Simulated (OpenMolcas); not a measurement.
## Multiconfigurational calculation for Ni²⁺

System: Ni²⁺, among 2 point charges of −3 e at 1.84 Å, linear (D∞h), whose field is part of the energies.
Method: state-averaged CASSCF, active space 8 electrons in the shell 3d, basis ANO-RCC-VDZP, DKH2 scalar Hamiltonian, spin-orbit coupling by RASSI with atomic mean-field integrals (OpenMolcas).

## The input
```
&GATEWAY
Coord
1

Ni 0.0 0.0 0.0
Basis=ANO-RCC-VDZP
Group=XYZ
NoMove
AngMom=0.0 0.0 0.0
AMFI
XField
1 Angstrom 0
0.000000 0.000000 1.840000 -3.000000
&SEWARD
&RASSCF
FileOrb=start.orb
Symmetry=1
Spin=3
nActEl=8 0 0
Inactive=3 6
Ras2=5 0
CIRoot=10 10 1
SDav=10
CIMx=300
Iter=120 100
PrWF=0.3
OrbListing=Nothing
MaxOrb=0
>>> COPY $Project.JobIph JOB001
&RASSCF
FileOrb=start.orb
Symmetry=1
Spin=1
nActEl=8 0 0
Inactive=3 6
Ras2=5 0
CIRoot=15 15 1
SDav=15
CIMx=300
Iter=120 100
PrWF=0.3
OrbListing=Nothing
MaxOrb=0
>>> COPY $Project.JobIph JOB002
&RASSI
NrOfJobIphs=2 10 15
1 2 3 4 5 6 7 8 9 10
1 2 3 4 5 6 7 8 9 10 11 12 13 14 15
IphNames
JOB001
JOB002
EJob
SpinOrbit
DIPRint=1.0
SOCoupling=1000.0
Subsets=2
Property=9
'ANGMOM' 1 'ANGMOM' 2 'ANGMOM' 3 'MLTPL  1' 1 'MLTPL  1' 2 'MLTPL  1' 3
'AMFI' 1 'AMFI' 2 'AMFI' 3
SOProperty=3
'ANGMOM' 1 'ANGMOM' 2 'ANGMOM' 3
```

The file start.orb holds starting orbitals from an earlier step. A driver script formed the levels outside the program, from RASSI's spin-orbit matrix and the active-space energies, averaged over the components of each term or state.

Hardware: 1 thread of Arm Neoverse V1, 24 GiB of memory available, shared host.

Command:
```bash
OMP_NUM_THREADS=1 MOLCAS_MEM=1689 MOLCAS_PROJECT=a pymolcas a.inp > a.log  # once for each step of the input, in one work folder
```

## The program's output (extracts)
```
--- SEWARD ---
Basis set label: NI.ANO-RCC...5S4P2D1F.

      Electronic valence basis set:
      ------------------
      Associated Effective Charge  28.000000 au
      Associated Actual Charge     28.000000 au
      Nuclear Model: Point charge

      Shell  nPrim  nBasis  Cartesian Spherical Contaminant
         s      21       5        X
         p      15       4        X
         d      10       2                 X
         f       6       1                 X
                  Relativistic Douglas-Kroll-Hess integrals:
                    - DKH order of Hamiltonian: 2
                    - DKH order of Properties : 0
                  Atomic mean-field integrals
--- RASSCF ---
Wave function specifications:
      -----------------------------

      Number of closed shell electrons          18
      Number of electrons in active shells       8
      Max number of holes in RAS1 space          0
      Max nr of electrons in RAS3 space          0
      Number of inactive orbitals                9
      Number of active orbitals                  5
      Number of secondary orbitals              20
      Spin quantum number                      1.0
      State symmetry                             1
Orbital specifications:
      -----------------------

      Symmetry species                           1   2
                                                ag  au
      Frozen orbitals                            0   0
      Inactive orbitals                          3   6
      Active orbitals                            5   0
      RAS1 orbitals                              0   0
      RAS2 orbitals                              5   0
      RAS3 orbitals                              0   0
      Secondary orbitals                         7  13
      Deleted orbitals                           0   0
      Number of basis functions                 15  19
      Number of CSFs                            10
      Number of root(s) required                10
      Iter CI   SX   CI       RASSCF       Energy    max ROT     max BLB   max BLB  Level Ln srch  Step   QN
          iter iter root      energy       change     param      element    value   shift minimum  type update
 Nr of preliminary CI iterations:   1
      Total energies have been shifted. Add                -1000.00 au
        1   1    8    0  -521.53671549    0.00E+00  -1.10E-01*   6  13 1  4.58E-01*  0.00   0.00    SX    NO
        2   1    8    0  -521.61290984   -7.62E-02*  1.07E-01*   5  11 2  2.69E-01*  0.26   0.00    SX    NO
        3   1    8    0  -521.63920033   -2.63E-02* -5.98E-02    6  12 2 -2.28E-01*  0.00   0.00    SX    NO
        4   1    8    0  -521.64240273   -3.20E-03*  7.59E-02    5  11 2  2.05E-01*  0.22   0.00    SX    NO
        5   1    8    0  -521.65048436   -8.08E-03*  4.35E-02    6  12 2 -1.99E-01*  0.00   0.54    SX   YES
        6   1    8    0  -521.66818015   -1.77E-02*  2.40E-02    5  11 2  1.13E-01*  0.16   0.62    QN   YES
        7   1    7    0  -521.67942965   -1.12E-02*  1.08E-02    6  13 1 -1.55E-02*  0.10   1.14    QN   YES
        8   1    6    0  -521.67973063   -3.01E-04* -4.74E-03    6   9 1  3.31E-03*  0.09   1.14    QN   YES
        9   1    6    0  -521.67977360   -4.30E-05* -3.13E-03    5  12 1  2.24E-03*  0.09   1.67    LS   YES
       10   1    6    0  -521.67978176   -8.16E-06*  2.85E-04    8  15 1  1.85E-03*  0.09   1.01    QN   YES
       11   1    6    0  -521.67978447   -2.71E-06* -4.02E-05    8  15 1  2.13E-04*  0.09   1.12    QN   YES
       12   1    4    0  -521.67978450   -3.29E-08* -6.04E-06    6  12 2  7.19E-06   0.09   1.01    QN   YES
       13   1    4    0  -521.67978450   -7.23E-11   1.88E-06    6  12 2  1.77E-06   0.09   1.27    QN   YES
      Convergence after 13 iterations
       14   1    4    0  -521.67978450   -4.77E-12   1.88E-06    6  13 1 -9.55E-08   0.09   1.27    QN   YES
      Natural orbitals and occupation numbers for root  1
      sym 1:   1.962709   1.037291   2.000000   1.037291   1.962709
      Natural orbitals and occupation numbers for root  2
      sym 1:   2.000000   1.886784   1.113216   1.113216   1.886784
      Natural orbitals and occupation numbers for root  3
      sym 1:   2.000000   1.113216   1.113216   1.886784   1.886784
::    RASSCF root number  1 Total energy:  -1521.73955656
::    RASSCF root number  2 Total energy:  -1521.73233669
::    RASSCF root number  3 Total energy:  -1521.73233669
::    RASSCF root number  4 Total energy:  -1521.69682353
::    RASSCF root number  5 Total energy:  -1521.69682353
::    RASSCF root number  6 Total energy:  -1521.69043742
::    RASSCF root number  7 Total energy:  -1521.69043742
::    RASSCF root number  8 Total energy:  -1521.63266546
::    RASSCF root number  9 Total energy:  -1521.63266546
::    RASSCF root number 10 Total energy:  -1521.55376228
--- RASSCF ---
Wave function specifications:
      -----------------------------

      Number of closed shell electrons          18
      Number of electrons in active shells       8
      Max number of holes in RAS1 space          0
      Max nr of electrons in RAS3 space          0
      Number of inactive orbitals                9
      Number of active orbitals                  5
      Number of secondary orbitals              20
      Spin quantum number                      0.0
      State symmetry                             1
Orbital specifications:
      -----------------------

      Symmetry species                           1   2
                                                ag  au
      Frozen orbitals                            0   0
      Inactive orbitals                          3   6
      Active orbitals                            5   0
      RAS1 orbitals                              0   0
      RAS2 orbitals                              5   0
      RAS3 orbitals                              0   0
      Secondary orbitals                         7  13
      Deleted orbitals                           0   0
      Number of basis functions                 15  19
      Number of CSFs                            15
      Number of root(s) required                15
      Iter CI   SX   CI       RASSCF       Energy    max ROT     max BLB   max BLB  Level Ln srch  Step   QN
          iter iter root      energy       change     param      element    value   shift minimum  type update
 Nr of preliminary CI iterations:   1
      Total energies have been shifted. Add                -1000.00 au
        1   1    7    0  -521.59675547    0.00E+00  -6.18E-03    7  14 1 -9.63E-03*  0.07   0.00    SX    NO
        2   1    8    0  -521.59679949   -4.40E-05*  3.41E-03    6  12 2 -1.28E-02*  0.06   0.00    SX    NO
        3   1    8    0  -521.59678360    1.59E-05*  4.97E-03    6  12 2  1.17E-02*  0.07   0.00    SX    NO
        4   1    8    0  -521.59676397    1.96E-05*  4.83E-03    6  12 2 -1.32E-02*  0.06   0.00    SX    NO
        5   1    8    0  -521.59673743    2.65E-05*  3.81E-03    6  12 2  1.42E-02*  0.07   0.48    SX   YES
        6   1    7    0  -521.59687302   -1.36E-04*  1.07E-03    6  12 2 -6.21E-03*  0.06   0.70    QN   YES
        7   1    5    0  -521.59690437   -3.14E-05* -5.73E-05    6   9 1  6.01E-05   0.07   1.00    QN   YES
        8   1    5    0  -521.59690438   -8.23E-09  -6.26E-05    6   9 1  3.02E-05   0.07   2.13    QN   YES
      Convergence after  8 iterations
        9   1    5    0  -521.59690438   -3.35E-09  -6.26E-05    5  10 2  1.73E-06   0.07   2.13    QN   YES
      Natural orbitals and occupation numbers for root  1
      sym 1:   1.954601   1.958365   0.174067   1.958365   1.954601
      Natural orbitals and occupation numbers for root  2
      sym 1:   2.000000   1.163042   1.836958   1.163042   1.836958
      Natural orbitals and occupation numbers for root  3
      sym 1:   1.836958   1.163042   1.836958   1.163042   2.000000
::    RASSCF root number  1 Total energy:  -1521.66530247
::    RASSCF root number  2 Total energy:  -1521.65986079
::    RASSCF root number  3 Total energy:  -1521.65986079
::    RASSCF root number  4 Total energy:  -1521.65982023
::    RASSCF root number  5 Total energy:  -1521.65982023
::    RASSCF root number  6 Total energy:  -1521.61475341
::    RASSCF root number  7 Total energy:  -1521.60844535
::    RASSCF root number  8 Total energy:  -1521.60844535
::    RASSCF root number  9 Total energy:  -1521.60557080
::    RASSCF root number 10 Total energy:  -1521.60557080
::    RASSCF root number 11 Total energy:  -1521.57695903
::    RASSCF root number 12 Total energy:  -1521.57695903
::    RASSCF root number 13 Total energy:  -1521.51974547
::    RASSCF root number 14 Total energy:  -1521.51974547
::    RASSCF root number 15 Total energy:  -1521.41270648
--- RASSI ---
SPIN-FREE ENERGIES:
  (Shifted by EMIN (a.u.) =      -1521.7395565555)

 SF State       Relative EMIN(au)   Rel lowest level(eV)    D:o, cm**(-1)      L_eff

     1             0.0000000000        0.0000000000              0.0000         2.8
     2             0.0072198653        0.1964625442           1584.5773         2.7
     3             0.0072198653        0.1964625442           1584.5773         2.7
     4             0.0427330219        1.1628247636           9378.8142         2.9
     5             0.0427330219        1.1628247636           9378.8142         2.9
     6             0.0491191397        1.3365998831          10780.4051         3.0
     7             0.0491191397        1.3365998831          10780.4051         3.0
    11             0.0742540808        2.0205564741          16296.8870         3.2
    12             0.0796957681        2.1686323279          17491.1993         2.4
    13             0.0796957681        2.1686323279          17491.1993         2.4
    14             0.0797363209        2.1697358268          17500.0996         3.2
    15             0.0797363209        2.1697358268          17500.0996         3.2
     8             0.1068910973        2.9086549341          23459.8842         1.4
     9             0.1068910973        2.9086549341          23459.8842         1.4
    16             0.1248031436        3.3960665448          27391.1239         2.8
    17             0.1311112060        3.5677176668          28775.5836         2.8
    18             0.1311112060        3.5677176668          28775.5836         2.8
    19             0.1339857536        3.6459380914          29406.4739         3.6
    20             0.1339857536        3.6459380914          29406.4739         3.6
    21             0.1625975249        4.4245040528          35686.0318         4.0
    22             0.1625975249        4.4245040528          35686.0318         4.0
    10             0.1857942754        5.0557197892          40777.1301         1.2
    23             0.2198110871        5.9813643911          48242.9573         4.0
    24             0.2198110871        5.9813643911          48242.9573         4.0
    25             0.3268500754        8.8940436462          71735.2998         0.4
     Dipole printing threshold changed to   1.00000000E+00
Eigenvalues of complex Hamiltonian:
   -----------------------------------
  (Shifted by EMIN (a.u.) =      -1521.7395565555)

 SO State       Relative EMIN(au)   Rel lowest level(eV)    D:o, cm**(-1)     J-value

     1            -0.0023690647        0.0000000000              0.0000         3.7
     2            -0.0016008747        0.0209035143            168.5982         3.4
     3            -0.0016008747        0.0209035143            168.5982         3.4
     4             0.0052249857        0.2066446394           1666.7014         2.8
     5             0.0052249857        0.2066446394           1666.7014         2.8
     6             0.0083705549        0.2922399374           2357.0741         2.5
     7             0.0083705549        0.2922399374           2357.0741         2.5
     8             0.0087929580        0.3037341120           2449.7808         2.7
     9             0.0106854446        0.3552312951           2865.1336         2.0
    10             0.0389617172        1.1246678708           9071.0581         2.7
    11             0.0389617172        1.1246678708           9071.0581         2.7
    12             0.0422926713        1.2153077478           9802.1180         2.7
    13             0.0422926713        1.2153077478           9802.1180         2.7
    14             0.0444288196        1.2734353039          10270.9484         1.5
    15             0.0444288196        1.2734353039          10270.9484         1.5
    16             0.0457040699        1.3081366336          10550.8335         2.3
    17             0.0457040699        1.3081366336          10550.8335         2.3
    18             0.0498167187        1.4200475096          11453.4556         1.4
    19             0.0498167187        1.4200475096          11453.4556         1.4
    20             0.0536667041        1.5248109473          12298.4297         1.2
    21             0.0536667041        1.5248109473          12298.4297         1.2
    22             0.0745053048        2.0918581602          16871.9739         3.2
    23             0.0799234704        2.2392939582          18061.1238         3.1
    24             0.0799234704        2.2392939581          18061.1238         3.1
    25             0.0801693775        2.2459854298          18115.0942         1.6
    26             0.0801693775        2.2459854298          18115.0942         1.6
    27             0.1056422904        2.9391387039          23705.7524         1.4
    28             0.1056422904        2.9391387039          23705.7524         1.4
    29             0.1064390126        2.9608186181          23880.6127         1.7
    30             0.1064390126        2.9608186181          23880.6127         1.7
    31             0.1077602192        2.9967704800          24170.5840         1.5
    32             0.1083195000        3.0119892872          24293.3319         1.4
    33             0.1252720121        3.4732906412          28013.9783         2.8
    34             0.1317085382        3.6484374386          29426.6325         2.6
    35             0.1317085382        3.6484374386          29426.6325         2.6
    36             0.1342818156        3.7184598858          29991.4016         3.1
    37             0.1342818156        3.7184598858          29991.4016         3.1
    38             0.1626697551        4.4909350715          36221.8341         2.8
    39             0.1626697551        4.4909350715          36221.8341         2.8
    40             0.1857896468        5.1200593755          41296.0639         1.7
    41             0.1859425109        5.1242190186          41329.6136         1.5
Weights of the five most important spin-orbit-free states for each spin-orbit state.

 SO State  Total energy (au)           Spin-free states, spin, and weights
 -------------------------------------------------------------------------------------------------------
    1        -0.002369       1 1.0  0.8268    3 1.0  0.0860    2 1.0  0.0860   11 0.0  0.0008   16 0.0  0.0002
    2        -0.001601       1 1.0  0.8507    3 1.0  0.0859    2 1.0  0.0610   14 0.0  0.0009   15 0.0  0.0005
    3        -0.001601       1 1.0  0.8507    2 1.0  0.0859    3 1.0  0.0610   15 0.0  0.0009   14 0.0  0.0005
    4         0.005225       2 1.0  0.4954    3 1.0  0.4954    5 1.0  0.0038    4 1.0  0.0035   12 0.0  0.0010
    5         0.005225       2 1.0  0.4954    3 1.0  0.4954    4 1.0  0.0038    5 1.0  0.0035   13 0.0  0.0010
    6         0.008371       3 1.0  0.8457    1 1.0  0.1478    4 1.0  0.0030    5 1.0  0.0030   17 0.0  0.0004
    7         0.008371       2 1.0  0.8457    1 1.0  0.1478    4 1.0  0.0030    5 1.0  0.0030   18 0.0  0.0004
    8         0.008793       3 1.0  0.5000    2 1.0  0.5000    9 1.0  0.0000    8 1.0  0.0000    1 1.0  0.0000
    9         0.010685       2 1.0  0.4115    3 1.0  0.4115    1 1.0  0.1722   11 0.0  0.0036   16 0.0  0.0011
   10         0.038962       5 1.0  0.4669    4 1.0  0.4669    7 1.0  0.0329    6 1.0  0.0328   22 0.0  0.0003
   11         0.038962       5 1.0  0.4669    4 1.0  0.4669    6 1.0  0.0329    7 1.0  0.0328   21 0.0  0.0003
   12         0.042293       5 1.0  0.9445    6 1.0  0.0235    7 1.0  0.0235    3 1.0  0.0035    2 1.0  0.0035
```

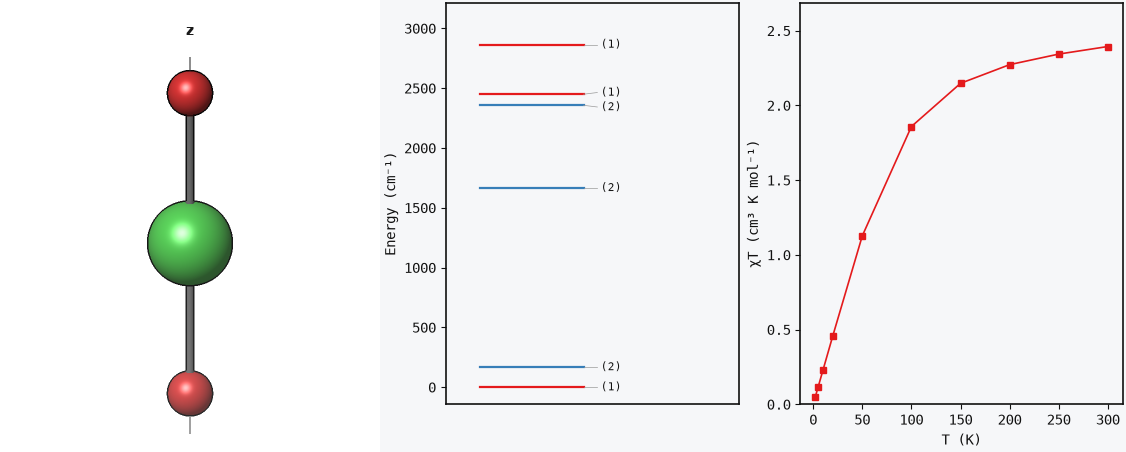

Figure 1. Ni²⁺ (3d⁸) among 2 point charges of −3 e at 1.84 Å, arranged as: linear (D∞h), with its levels and susceptibility. Labels give the representation in O, Td, D4 or D3 as the site allows (double group for half-integer spin) where it could be assigned and, in brackets, the degeneracy; spin-free states, where drawn, share the zero of the spin-orbit levels. Powder susceptibility by Van Vleck's formula. The ground level is non-degenerate, 100 % from states of spin multiplicity 3. The next level lies at 169 cm⁻¹. χT is 0.0458 cm³ K mol⁻¹ at 2 K and 2.39 at 300 K, an effective moment of 4.38 μB.

## Results in brief

- outcome: converged
- energy of the lowest spin-free term: −1521.73956 hartree
- energy of the lowest spin-orbit level: −1521.74193 hartree
- largest spread among components of a term: 0.0 cm⁻¹
- wall time: 5.5 s
- peak memory: 0.35 GiB

## Remarks

Without dynamic correlation the splittings between terms come out too large, often by 20 to 50 %. To bear in mind: point charges lack covalency, field too small at true ligand charges.
